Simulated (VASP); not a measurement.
# CaF₂: density of states

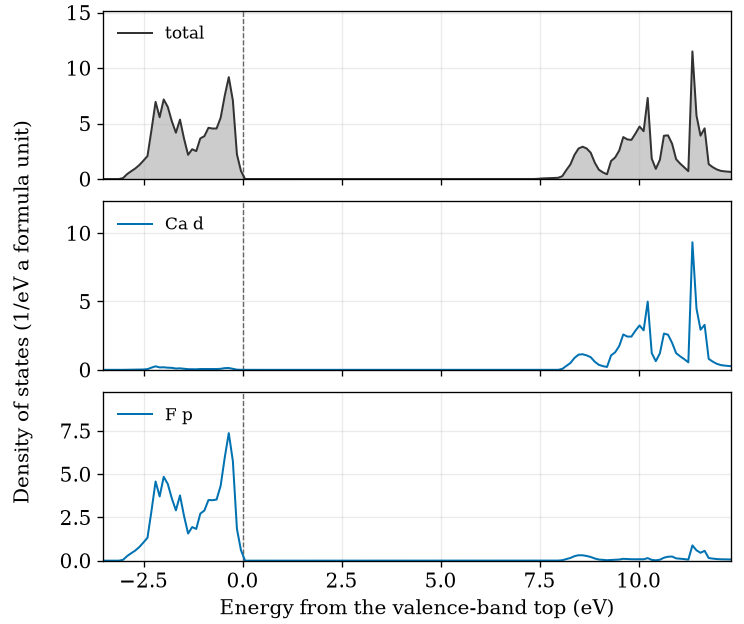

Fluorite (CaF₂) in the cubic space group Fm3̄m; a = 5.338 Å. Computed with LDA in VASP (11 × 11 × 11 k-points). The cell was relaxed with LDA. Zero is the top of the valence band.

Between 0 and 7.33 eV the mesh has no states: that is the gap. The filled states reach without a break from zero down to about −3.0 eV and hold 12 electrons a formula unit; taken together they are mostly F p (about 75 %). The run's other 12 electrons a formula unit lie deeper. LDA as a rule gives too small a gap, so the measured one is probably larger. Just above the gap the states are so sparse that the curve seems empty up to about 7.8 eV. The curves by orbital and the shares of the total count only what lies inside spheres round the atoms; the rest lies between them.

The run (VASP, SCF and DOS, LDA, CaF2, 3 atoms, k-mesh 11×11×11, cutoff 520 eV) took 25 s on 2 MPI ranks of Intel Xeon Platinum 8259CL at 2.50GHz (Skylake/Cascade Lake), shared host.
